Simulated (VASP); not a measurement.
## Run report: GdB2, single-point calculation (part 1 of 2)

- system: GdB2 (3 atoms in the cell)
- method: Kohn-Sham DFT of a periodic cell, PBE, VASP PAW PBE potentials, recommended, spin-polarised (VASP 6.6.1)

The structure derives from a Materials Project entry. It belongs to a series of runs on one base structure; here: grid = ENCUT=400 k=5x5x4 ISMEAR=0 SIGMA=0.2 PREC=Accurate EDIFF=1e-06 LREAL=False ADDGRID=False LASPH=True.

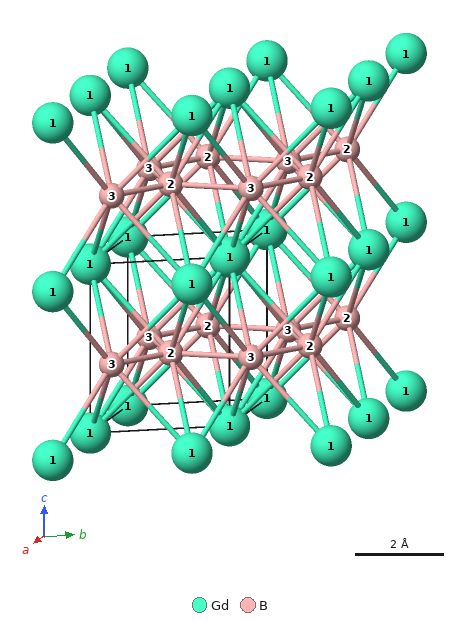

Fig. 1: The structure as given in the input (ball-and-stick view of the cell of the calculation, repeated 2 × 2 × 2, seen slightly off an axis; atoms are numbered from 1 in the order of the input). Near neighbours in the crystal (not all of them lie inside the picture): Gd has 12 B at 2.74 Å; B has 3 B at 1.91 Å and 6 Gd at 2.74 Å.

## INCAR
```
SYSTEM = GdB2
ADDGRID  = .FALSE.      
ALGO     = Normal         ! electronic algorithm
EDIFF    = 1E-6           ! SCF threshold, eV
ENCUT    = 400            ! plane-wave cutoff, eV
GGA      = PE             ! functional
ISIF     = 2              ! what is computed and relaxed
ISMEAR   = 0              ! smearing method
ISPIN    = 2              ! spin polarisation
LASPH    = .TRUE.         ! aspherical terms in the spheres
LCHARG   = .FALSE.        ! write CHGCAR
LMAXMIX  = 6              ! l up to which the mixer works
LORBIT   = 11             ! projections on sites
LREAL    = .FALSE.        ! projectors in reciprocal space
LWAVE    = .FALSE.        ! write WAVECAR
MAGMOM   = 7 0 0          ! initial moments
NELM     = 100            ! most SCF steps
PREC     = Accurate       ! precision mode
SIGMA    = 0.2            ! smearing width, eV
```

## KPOINTS
```
k-points
0
G
  5 5 4
  0 0 0
```

## POSCAR
```
GdB2
1.0
    3.3020300589      0.0000000000      0.0000000000
   -1.6510150294      2.8596419150      0.0000000000
    0.0000000000      0.0000000000      3.9460170000
Gd B
1 2
Direct
    0.0000000000      0.0000000000      0.0000000000
    0.3333333333      0.6666666667      0.5000000000
    0.6666666667      0.3333333333      0.5000000000
```

Run as:
```bash
cat potpaw_PBE.64/Gd/POTCAR potpaw_PBE.64/B/POTCAR > POTCAR
mpirun -np 1 vasp_std > vasp.out
```

## OSZICAR
```
N       E                     dE             d eps       ncg     rms          rms(c)
DAV:   1     0.103655100883E+03    0.10366E+03   -0.74679E+03  1596   0.429E+03
DAV:   2    -0.117594092376E+02   -0.11541E+03   -0.10396E+03  1544   0.347E+02
DAV:   3    -0.253426873612E+02   -0.13583E+02   -0.13150E+02  1880   0.103E+02
DAV:   4    -0.269055103470E+02   -0.15628E+01   -0.15075E+01  2328   0.253E+01
DAV:   5    -0.269748453801E+02   -0.69335E-01   -0.69058E-01  2064   0.572E+00    0.458E+01
DAV:   6    -0.491636151725E+02   -0.22189E+02   -0.12310E+02  1488   0.272E+02    0.349E+02
DAV:   7    -0.335528625966E+02    0.15611E+02   -0.14175E+01  2004   0.539E+01    0.225E+02
DAV:   8    -0.298750539053E+02    0.36778E+01   -0.24945E+00  2308   0.251E+01    0.127E+02
DAV:   9    -0.263140389309E+02    0.35610E+01   -0.57362E+01  1448   0.151E+02    0.454E+01
DAV:  10    -0.268038875806E+02   -0.48985E+00   -0.17073E+00  2236   0.210E+01    0.502E+01
DAV:  11    -0.270571619299E+02   -0.25327E+00   -0.62077E-01  1880   0.264E+01    0.462E+01
DAV:  12    -0.271057709691E+02   -0.48609E-01   -0.11735E-01  2164   0.780E+00    0.381E+01
DAV:  13    -0.270336345185E+02    0.72136E-01   -0.71747E-02  1940   0.810E+00    0.289E+01
DAV:  14    -0.269198417793E+02    0.11379E+00   -0.54108E-02  1896   0.902E+00    0.238E+01
DAV:  15    -0.268349063787E+02    0.84935E-01   -0.49678E-02  2056   0.871E+00    0.187E+01
DAV:  16    -0.267817662038E+02    0.53140E-01   -0.30098E-02  2188   0.601E+00    0.159E+01
DAV:  17    -0.267674039704E+02    0.14362E-01   -0.84282E-03  2368   0.201E+00    0.152E+01
DAV:  18    -0.267514159499E+02    0.15988E-01   -0.25768E-03  1696   0.217E+00    0.145E+01
DAV:  19    -0.266314280238E+02    0.11999E+00   -0.17103E-01  1532   0.198E+01    0.743E+00
DAV:  20    -0.265925581819E+02    0.38870E-01   -0.88210E-02  2148   0.113E+01    0.204E+00
DAV:  21    -0.265978974647E+02   -0.53393E-02   -0.20505E-02  2188   0.143E+00    0.301E+00
DAV:  22    -0.265962352628E+02    0.16622E-02   -0.14339E-03  2172   0.599E-01    0.309E+00
DAV:  23    -0.265928753247E+02    0.33599E-02   -0.62532E-04  1472   0.116E+00    0.279E+00
DAV:  24    -0.265930957462E+02   -0.22042E-03   -0.20408E-04  2068   0.150E-01    0.321E+00
DAV:  25    -0.265780117416E+02    0.15084E-01   -0.19945E-02  1584   0.704E+00    0.142E+00
DAV:  26    -0.265731170557E+02    0.48947E-02   -0.87937E-03  2264   0.309E+00    0.498E+00
DAV:  27    -0.265706422622E+02    0.24748E-02   -0.47386E-03  1924   0.269E+00    0.549E+00
DAV:  28    -0.265728808761E+02   -0.22386E-02   -0.26427E-03  2008   0.192E+00    0.365E+00
DAV:  29    -0.265702504980E+02    0.26304E-02   -0.33479E-03  1528   0.274E+00    0.393E+00
DAV:  30    -0.265689473172E+02    0.13032E-02   -0.12791E-02  1668   0.511E+00    0.375E+00
DAV:  31    -0.265707849901E+02   -0.18377E-02   -0.73337E-03  2152   0.265E+00    0.278E+00
DAV:  32    -0.265699533646E+02    0.83163E-03   -0.20852E-03  2152   0.115E+00    0.203E+00
DAV:  33    -0.265692352311E+02    0.71813E-03   -0.62604E-04  1836   0.105E+00    0.135E+00
DAV:  34    -0.265688059696E+02    0.42926E-03   -0.11141E-03  1976   0.136E+00    0.657E-01
DAV:  35    -0.265694112650E+02   -0.60530E-03   -0.15188E-03  1652   0.174E+00    0.789E-01
DAV:  36    -0.265689962825E+02    0.41498E-03   -0.58837E-04  1524   0.115E+00    0.479E-01
DAV:  37    -0.265688686803E+02    0.12760E-03   -0.30017E-04  2012   0.626E-01    0.206E-01
DAV:  38    -0.265688988148E+02   -0.30135E-04   -0.92307E-05  2196   0.167E-01    0.401E-01
DAV:  39    -0.265688322760E+02    0.66539E-04   -0.11966E-04  1664   0.496E-01    0.278E-01
DAV:  40    -0.265688234471E+02    0.88288E-05   -0.41090E-05  2280   0.176E-01    0.157E-01
DAV:  41    -0.265688201872E+02    0.32599E-05   -0.11212E-05  2116   0.975E-02    0.129E-01
DAV:  42    -0.265688187518E+02    0.14354E-05   -0.43951E-06  1540   0.865E-02    0.746E-02
DAV:  43    -0.265688182974E+02    0.45444E-06   -0.11278E-06   988   0.308E-02
   1 F= -.26568818E+02 E0= -.26557505E+02  d E =-.226269E-01  mag=     7.1228
```

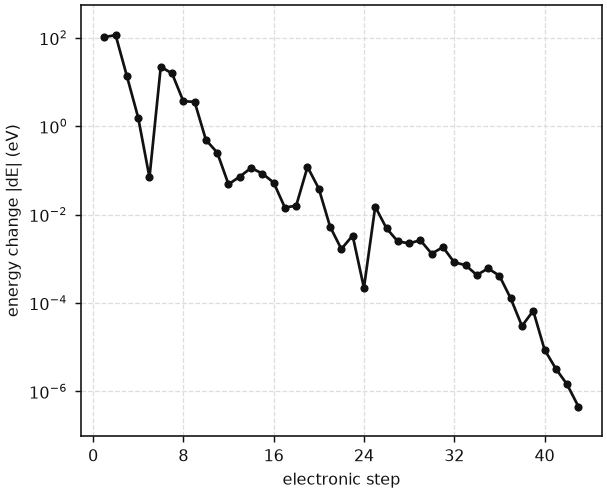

Fig. 2: Convergence of the self-consistent field: energy change |dE| against the electronic step. It takes 43 electronic steps. The density is held fixed in the first few steps, and dE rises again when its update begins.

## Parts of OUTCAR
```
SYSTEM = GdB2
   EDIFF = 1E-6
   ENCUT = 400
   GGA = PE
   ISIF = 2
   ISMEAR = 0
   ISPIN = 2
   LASPH = .TRUE.
   LORBIT = 11
   LREAL = .FALSE.
   NELM = 100
   PREC = Accurate

 Found     15 irreducible k-points:

 Following reciprocal coordinates:
            Coordinates               Weight
  0.000000  0.000000  0.000000      1.000000
  0.200000  0.000000  0.000000      6.000000
  0.400000  0.000000  0.000000      6.000000
  0.200000  0.200000  0.000000      6.000000
  0.400000  0.200000  0.000000      6.000000
  0.000000  0.000000  0.250000      2.000000
   k-points           NKPTS =     15   k-points in BZ     NKDIM =     15   number of bands    NBANDS=     20
   number of dos      NEDOS =    301   number of ions     NIONS =      3
   total plane-waves  NPLWV =  16128
   dimension x,y,z NGX =    24 NGY =   24 NGZ =   28
   dimension x,y,z NGXF=    48 NGYF=   48 NGZF=   56
   ions per type =               1   2
   NGX,Y,Z   is equivalent  to a cutoff of  12.08, 12.08, 11.80 a.u.
   NGXF,Y,Z  is equivalent  to a cutoff of  24.17, 24.17, 23.59 a.u.
 SYSTEM =  GdB2
   PREC   = accura    normal or accurate (medium, high low for compatibility)
   ISTART =      0    job   : 0-new  1-cont  2-samecut
   ICHARG =      2    charge: 1-file 2-atom 10-const
   ISPIN  =      2    spin polarized calculation?
   LNONCOLLINEAR =      F non collinear calculations
   LSORBIT =      F    spin-orbit coupling
   LASPH  =      T    aspherical Exc in radial PAW
   ENCUT  =  400.0 eV  29.40 Ry    5.42 a.u.   5.38  5.38  6.43*2*pi/ulx,y,z
   NELM   =    100;   NELMIN=  2; NELMDL= -5     # of ELM steps
   EDIFF  = 0.1E-05   stopping-criterion for ELM
   LREAL  =      F    real-space projection
   EDIFFG = 0.1E-04   stopping-criterion for IOM
   NSW    =      0    number of steps for IOM
   IBRION =     -1    ionic relax: 0-MD 1-quasi-New 2-CG
   NFREE  =      0    steps in history (QN), initial steepest desc. (CG)
   ISIF   =      2    stress and relaxation
   ISYM   =      2    0-nonsym 1-usesym 2-fastsym
   POTIM  = 0.5000    time-step for ionic-motion
   TEBEG  =    0.0;   TEEND  =   0.0 temperature during run
   PSTRESS=    0.0 pullay stress
   NELECT =      24.0000    total number of electrons
   NUPDOWN=      -1.0000    fix difference up-down
   EMIN   =  10.00;   EMAX   =-10.00  energy-range for DOS
   EFERMI =   0.00;   METHOD = LEGACY
   ISMEAR =     0;   SIGMA  =   0.20  broadening in eV -4-tet -1-fermi 0-gaus
   EFERMI_NEDOS =   21; number of points for ismear=-14 and -15
   IALGO  =     38    algorithm
   IMIX   =      4    mixing-type and parameters
     AMIX     =   0.40;   BMIX     =  1.00
     AMIX_MAG =   1.60;   BMIX_MAG =  1.00
  volume/ion in A,a.u.               =      12.42        83.82
  Fermi-wavevector in a.u.,A,eV,Ry     =   1.413822  2.671736 27.196581  1.998892
  Thomas-Fermi vector in A             =   2.535428
   LORBIT       =     11    0 simple, 1 ext, 2 COOP (PROOUT), +10 PAW based schemes
   GGA     = PE    functional components
   LHFCALC =     F    Hartree Fock is set to
   AEXX    =    0.0000 exact exchange contribution
   IVDW    =     0    specifies the selected vdW correction
   LEPSILON=     F    determine dielectric tensor
   LRPA    =     F    only Hartree local field effects (RPA)
 spin polarized calculation
 Gauss-broadening in eV      SIGMA  =   0.20
  energy-cutoff  :      400.00
  volume of cell :       37.26
 maximum number of plane-waves:       709
 NGX is ok and might be reduce to    24
   NGX = 11   NGY = 11   NGZ = 13

 number of electron      23.9999993 magnetization       7.1227370

 Free energy of the ion-electron system (eV)
  ---------------------------------------------------
  ext. energy  EPLUGINS =         0.00000000
  ---------------------------------------------------
  free energy    TOTEN  =       -26.56881830 eV

  energy without entropy =      -26.54619143  energy(sigma->0) =      -26.55750487

 E-fermi :   4.7972     XC(G=0): -11.8850     alpha+bet :-14.4226

 val. band max:        4.6714224907   @ k =   0.0000   0.0000   0.5000
 cond. band min:       4.8114946257   @ k =   0.4000   0.0000   0.5000
 fundamental gap:      0.1400721349
 Fermi energy:         4.7972270051

 spin component 1

 k-point     1 :       0.0000    0.0000    0.0000
  band No.  band energies     occupation
      1     -39.1913      1.00000
      2     -16.6673      1.00000
      3     -16.0463      1.00000
      4     -16.0463      1.00000
      5      -5.9144      1.00000
      6       1.0029      1.00000
      7       1.0359      1.00000
      8       1.1977      1.00000
      9       1.1977      1.00000
     10       1.2293      1.00000
     11       1.2293      1.00000
     12       1.3382      1.00000
     13       3.5499      1.00000
     14       3.8450      1.00000
     15       4.0316      1.00000
     16       4.0316      1.00000
     17       9.7593      0.00000
     18       9.7593      0.00000
     19      10.3133      0.00000
     20      10.4988      0.00000

 k-point     2 :       0.2000    0.0000    0.0000
  band No.  band energies     occupation
      1     -39.1467      1.00000
      2     -16.5811      1.00000
      3     -16.5280      1.00000
      4     -16.1497      1.00000
      5      -5.1699      1.00000
      6       0.9729      1.00000
      7       1.0657      1.00000
      8       1.1315      1.00000
      9       1.1754      1.00000
     10       1.1839      1.00000
     11       1.2288      1.00000
     12       1.2454      1.00000
     13       2.3075      1.00000
     14       3.2434      1.00000
     15       3.9772      1.00000
     16       4.4022      0.99739
     17       8.1082      0.00000
     18       9.6879      0.00000
     19       9.9362      0.00000
     20       9.9912      0.00000

 k-point     3 :       0.4000    0.0000    0.0000
  band No.  band energies     occupation
      1     -39.0735      1.00000
      2     -17.2249      1.00000
      3     -16.4374      1.00000
      4     -16.3120      1.00000
      5      -3.3298      1.00000
      6      -0.8638      1.00000
      7       1.0796      1.00000
      8       1.0933      1.00000
      9       1.1458      1.00000
     10       1.1880      1.00000
     11       1.2446      1.00000
     12       1.2805      1.00000
     13       1.3572      1.00000
     14       2.3839      1.00000
     15       3.6602      1.00000
     16       3.9812      1.00000
     17       8.2029      0.00000
     18       9.1943      0.00000
     19      10.2231      0.00000
     20      10.9905      0.00000
```

Time and hardware: the PBE single point behind this (3 atoms in its input) took 44 s on one MPI rank of AMD EPYC 9R45 (Zen 5). The host was shared with other jobs, which can slow a run.
